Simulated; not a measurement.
# Ba_Al (−1) in a 54-atom cell of AlN (F-43m), part 2 of 2

Wanted: the geometry of Ba_Al at charge −1 in AlN (F-43m), and the states that it brings. We take a cell of 54 host atoms with 1 Al taken out and 1 Ba put in.

Plane-wave PAW DFT, r2SCAN; relaxation and single points of a defect supercell at fixed charge in a uniform background.

So far: Set-up; Relaxation, r2SCAN.

### 2. Relaxation, r2SCAN (continued)

Level of this step: plane-wave PAW DFT, r2SCAN; relaxation of all atoms of a defect supercell at fixed charge in a uniform background; PAW set soft_1.

Step by step:

```tsv
step	energy less that of the first step (eV)	largest force component (eV/Å)
1	0.0000	9.3457
2	-7.7572	4.7523
3	-10.9278	0.8884
4	-11.1727	0.1324
5	-11.1787	0.0988
6	-11.1800	0.0260
7	-11.1802	0.0042
```

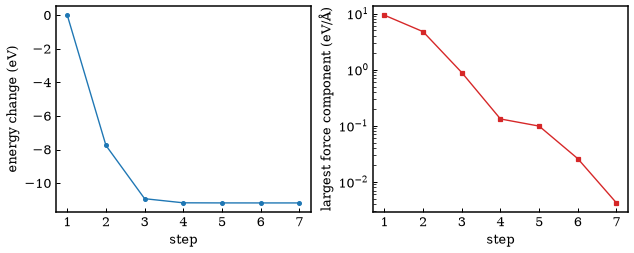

Energy and largest force along the relaxation.

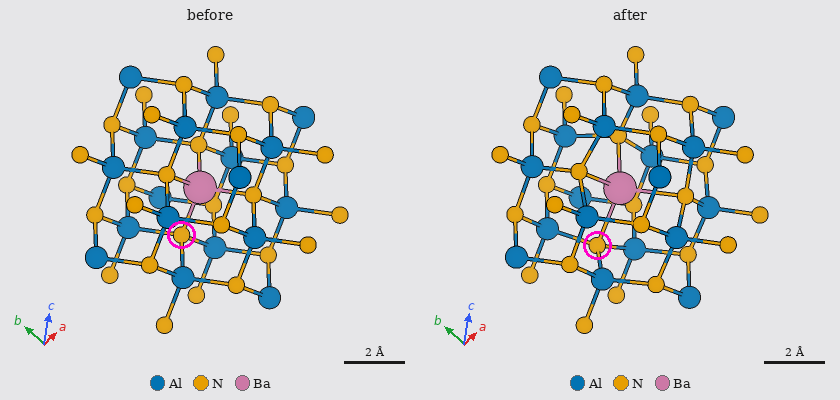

Before and after: the atoms that start within 5 Å of the centre. N34, which moves most, is ringed if it is among them.

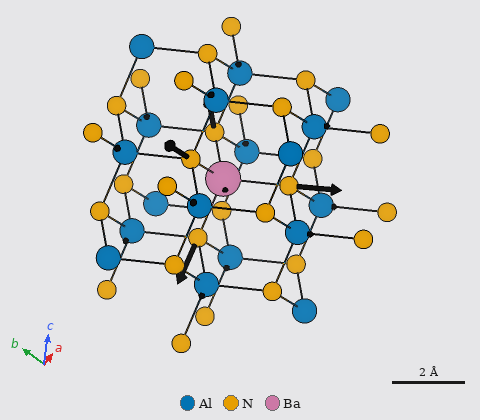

Displacements in the relaxation from the typed sites near the centre, exaggerated, the mean shift taken out; the longest in the cell stands for 0.43 Å.

The atoms that moved most (Å, from the sites as typed, ahead of the random displacement, the mean shift of all atoms taken out):

```tsv
atom	dx	dy	dz	length
N34	-0.244	-0.244	0.257	0.431
N30	-0.244	0.257	-0.244	0.430
N18	0.257	-0.244	-0.244	0.430
N36	0.233	0.233	0.233	0.404
Al17	0.035	-0.039	-0.039	0.066
Al33	-0.039	-0.039	0.035	0.066
Al29	-0.039	0.035	-0.039	0.065
Al51	-0.037	-0.027	0.039	0.061
```

The largest force component ends at 0.0042 eV/Å, within the tolerance of 0.02 eV/Å. The energy fell by 11.18 eV, counted from the randomly displaced start.

Neighbours of Ba35 at the end:

```tsv
atom	distance (Å)
N18	2.309
N30	2.309
N34	2.309
N36	2.339
Al29	3.111
Al33	3.111
Al17	3.111
Al47	3.144
Al21	3.144
Al51	3.144
Al25	3.144
Al5	3.144
Al13	3.144
Al53	3.166
Al23	3.166
Al31	3.166
```

### 3. Single point on the relaxed structure

Defect states can disperse in a cell of this size, so the energy is taken again at a 2×2×2 shifted mesh, on the relaxed structure. This run also reports how far each state near the gap is spread.

The sampling is now a 2×2×2 shifted mesh.

The input, qm1.point/input.yaml:

```yaml
crystal:
  checkpoint: "../qm1.relax.run"
  host: checkpoint
total_charge: -1
basis:
  ecutwfc: 500
  xc_grid: 2
hamiltonian:
  xc: r2scan
  pseudopotentials: { kind: paw, paw: { folder: soft_1 } }
kpoints:
  mp_grid: { grid: [2, 2, 2], shift: [0.5, 0.5, 0.5] }
scf:
  occupations: { method: fermi_dirac, width: 0.01 }
  max_iter: 60
output:
  forces: true
  eigenvalues: true
  charged_corrections:
    epsilon: 4.64
    static_epsilon: 8.51
    defect_position: [0.333333, 0.666667, 0.666667]
  eigenstates: { localisation: true }
  populations: true
  band_densities: [{ bands: [v1, v1] }, { bands: [c1, c1] }]
  write_density: true
  write_potential: true
  volumetric_format: npy
  elf: true
checkpoint:
  read: "../qm1.relax.run"
  write: "../qm1.point.run"
  compress: false
  write_wavefunctions: false
  write_every: 100000
```

Command:

```console
$ dft run input.yaml --threads 4 --pin off --max-ram 7536MiB --backend cpu --events-out ev --progress --plain --runs-dir out
```

Numbers of over 12 decimals in the logs are rounded to 6 here.

Output:

```text
[...]
crystal.checkpoint: the structure is that of <dir>, a `relax` run, at its step 7: its result, under r2scan at a charge of -1 e; 54 atoms read, 0 with a starting moment; crystal.structure_sha256 for this input is
[...]
Crystal: 54 atoms, lattice volume = 563.102 Å³
Basis set: ecut = 500 eV, 14331 PW (Γ), exchange–correlation on 144×144×144 points (8 copies of the dense FFT grid, shifted against one another)
Bands: 166, of which v1, the nominal top of the filled ones, is band 112 counted from 1 (111 counted from 0)
Symmetry: 1 space group operations
[...]
k-points: 4 of 8 (time reversal used)
[...]
SCF iter   7: F=-30474.306383 eV  HF=-30474.306383 eV  |F-HF|=1.21e-8  |Δ(HF+E_count)|=   2.88e-8  Δρ=2.24e-6  dr2=2.36e-8  dr2_τ=3.53e-9  ethr=4.46e-11  ⟨swp⟩=12.5  Hψ=4162  notcnv=0
SCF 1 converged in 7 iterations: F = -30474.306383 eV  dr2 = 2.36e-8
[...]
SCF converged after 7 iterations
Free energy (F): -30474.306383 eV
[...]
Internal energy: -30474.306383 eV  (E = F + TS)
E sigma→0 (E₀):  -30474.306383 eV
Fermi energy:    10.286491 eV
[...]
--- Forces (eV/Å), atoms counted from 1 ---
  atom   1  Al     0.03298759     0.05066645     0.04899056
  atom   2  N     -0.04217094    -0.03980362    -0.04214283
  [... 15 atoms left out ...]
  atom  18  N     -0.13977043    -0.07465773    -0.07415140
  [... 4 atoms left out ...]
  atom  23  Al     0.05030365     0.00036418     0.05214898
  [... 1 atom left out ...]
  atom  25  Al    -0.01115658     0.04894043     0.00700456
  [... 4 atoms left out ...]
  atom  30  N     -0.07235898    -0.14101263    -0.07198674
  atom  31  Al     0.04739207     0.05109940     0.00384521
  [... 2 atoms left out ...]
  atom  34  N     -0.07244038    -0.07392553    -0.14444613
  atom  35  Ba     0.23687947     0.23643586     0.23750048
  atom  36  N     -0.13581440    -0.13372684    -0.13638676
  [... 10 atoms left out ...]
  atom  47  Al     0.00643341     0.04900772    -0.01332349
  [... 5 atoms left out ...]
  atom  53  Al     0.00438192     0.04877092     0.05124854
  [... 1 atom left out ...]
  max |Σ_I F_I| component: 1.77e-2 eV/Å
--- Charged-cell corrections in eV (Makov–Payne, q = -1.000 e, ε = 4.640 of the electrons, 8.510 with the ions) ---
[...]
E_corr1          = +0.542727  (monopole, q²α_M/2εL)
  F Makov-Payne    = n/a  (the rows are of the electrons' constant alone; dft place-levels tells what screens the charge)
[...]
--- Band table (eV) ---
[...]
[... further k-points left out ...]
--- Löwdin populations: 54 sites ---
  site symbol       q [e]
     0     Al      1.9008
     1      N      6.0497
  [... 15 atoms left out ...]
    17      N      6.2158
  [... 4 atoms left out ...]
    22     Al      1.9423
  [... 1 atom left out ...]
    24     Al      1.9444
  [... 4 atoms left out ...]
    29      N      6.2158
    30     Al      1.9423
  [... 2 atoms left out ...]
    33      N      6.2158
    34     Ba      7.7876
    35      N      6.2090
  [... 10 atoms left out ...]
    46     Al      1.9444
  [... 5 atoms left out ...]
    52     Al      1.9423
  [... 1 atom left out ...]
  spilling = 0.009719 (of n_electrons = 224.000000)
--- Band densities, each state counted as filled ---
  window                                       electrons  max residual (eV)  cut levels
  bands: [v1, v1]                               2.000000             1.1e-9           1
  bands: [c1, c1]                               2.000000             1.9e-4           0
```

It took 45 s on 4 threads of Arm Neoverse V1, shared host; peak memory 2.6 GiB.

Under r2SCAN at a 2×2×2 shifted mesh the largest force component on this structure is 0.24 eV/Å, so it isn't at rest in these settings.

States next to the filling edge at the first k-point, on the run's own zero (eigenstates.tsv). The participation number counts the atoms that a state is spread over, of 54; bands count from 0.

```tsv
spin	band	energy (eV)	occupation	participation	largest share on	share
both	106	7.085	2.00	26.6	N36	0.09
both	107	7.085	2.00	26.5	N36	0.09
both	108	7.592	2.00	6.8	N18	0.21
both	109	8.540	2.00	3.6	N36	0.50
both	110	8.693	2.00	5.2	N18	0.36
both	111	8.694	2.00	5.2	N34	0.36
both	112	12.186	0.00	48.2	Al9	0.04
both	113	12.375	0.00	47.4	Al11	0.04
both	114	12.375	0.00	47.4	Al27	0.03
both	115	12.413	0.00	52.6	Ba35	0.03
both	116	13.033	0.00	44.3	Al11	0.03
```

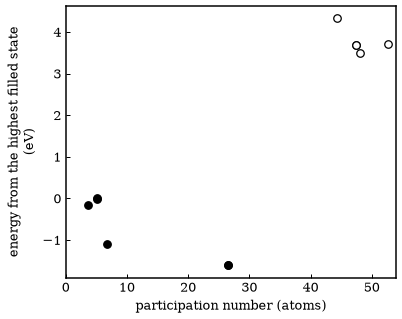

States next to the filling edge at the first k-point: energy against spread. Filled marks are occupied, open marks empty.

Under r2SCAN at the first k-point of a 2×2×2 shifted mesh, the highest filled state is spread over 5 of 54 atoms, and the lowest empty one, 3.49 eV above it, is spread over 48 of 54 atoms.

Löwdin populations of the atoms near the centre, and their excess over far atoms of the same element, which can also hold differences between inequivalent host sites (the log counts sites from 0):

```tsv
atom	distance from the centre (Å)	electrons	excess
Ba35	0.04	7.788	-
N36	2.30	6.209	0.147
N30	2.32	6.216	0.154
N18	2.32	6.216	0.154
N34	2.33	6.216	0.154
Al31	3.13	1.942	0.048
Al53	3.13	1.942	0.048
Al23	3.14	1.942	0.048
```

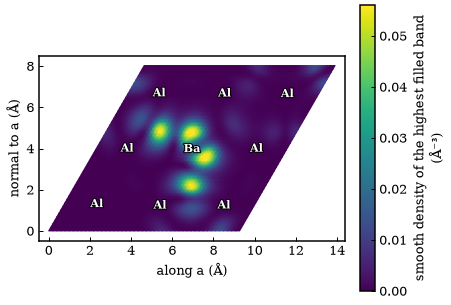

Smooth density of the highest filled band in the ac plane at fractional y = 0.667, through the centre, with atoms of Al and Ba within 0.45 Å of it.

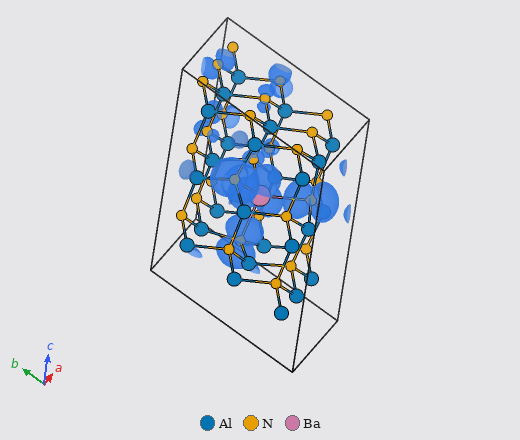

Surface of smooth density of the highest filled band = 0.02 Å⁻³, which holds about 70 % of the integral of its size.

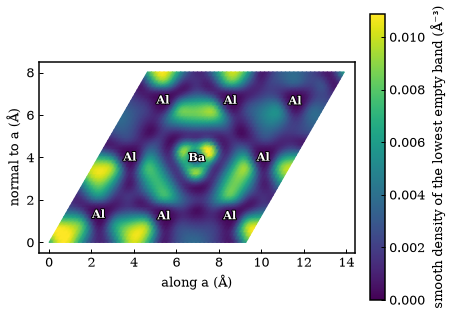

Smooth density of the lowest empty band in the ac plane at fractional y = 0.667, through the centre, with atoms of Al and Ba within 0.45 Å of it.

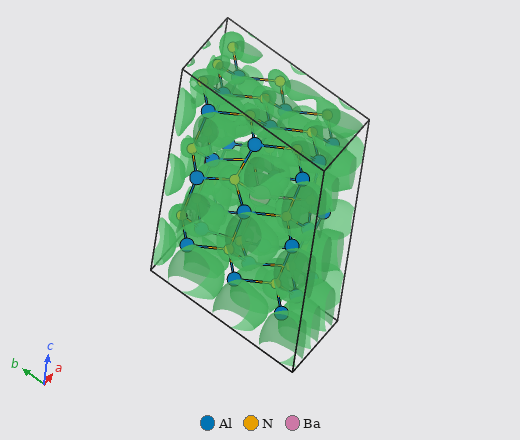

Surface of smooth density of the lowest empty band = 0.0036 Å⁻³, which holds about 70 % of the integral of its size.

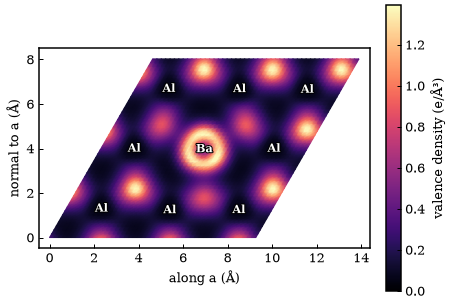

Valence density in the ac plane at fractional y = 0.667, through the centre, with atoms of Al and Ba within 0.45 Å of it. It is the smooth field of the valence electrons, not physical close to the nuclei.

From the caveats of place-levels on the r2SCAN run of this state at a 2×2×2 shifted mesh, each cut to its opening words:

- charge −1: its alignment with the host at atomic sites is doubtful: the mean over the far sites moves by +0.5058 eV from their farther parts to their nearer, more than [...]

### 4. What came out

| Item | Value |
| --- | --- |
| charge | −1 |
| total moment | none, the run has no spin polarisation |
| energy gained in the first finished relaxation of this state as set up | 11.18 eV, from the randomly displaced start |
| largest displacement from the ideal sites | 0.43 Å |
| neighbours of Ba35 | N 2.31, N 2.31, N 2.31, N 2.34, Al 3.11, Al 3.11, Al 3.11, Al 3.14, Al 3.14, Al 3.14, Al 3.14, Al 3.14, Al 3.14, Al 3.17 Å |
| correction by place-levels, image charge and alignment (r2SCAN) | -0.28 eV |
| move of Ba35 off its site | 0.04 Å |
| highest filled state at the first k-point | spread over 5 of 54 atoms |
| lowest empty state at the first k-point | 3.49 eV above it, spread over 48 of 54 atoms |

At charge −1 the cell relaxes by 11.18 eV from its start (a figure that depends in part on that start) in its first finished relaxation; after the last one (r2SCAN) atoms stand up to 0.43 Å from the ideal sites; at the first k-point the highest filled state is spread over 5 of 54 atoms and the lowest empty one lies 3.49 eV above it. place-levels (r2SCAN) holds charge −1 at 0 μB, and puts (0/−1) at 1.99 eV above the valence top, with a gap of 3.92 eV. The energy fell by 11.180 eV from the randomly displaced start; against the sites as typed, N34 ends farthest off, by 0.43 Å, once the mean shift is taken out. Against a neutral run at the same places, place-levels reads the difference in charge as narrow (1.24 Å where it is widest against the cell, wide from 1.31 Å); the carrier so read can be that of either run. Keep in mind: r2SCAN makes the gap too small and tends to spread out bound carriers; spin–orbit coupling, which can matter with heavy atoms, is left out; force components of up to 0.24 eV/Å remain in a run at the final settings.

[Logs are printed without paths, hosts, clocks, repeated set-up lines and the standing remarks that a program may print on its own settings, such as how far it seeks lower states.]

[Hosts, paths, dates, database ids (printed as entryN), source tags and the programs' standing remarks are cut or masked in the printed files.]

[A defect's name tells the site on which it was built; relaxed atoms can leave that site.]

[For some hosts the program warned that the k-mesh of the response run may be too coarse for force constants and the static dielectric constant; such warnings are not shown here.]
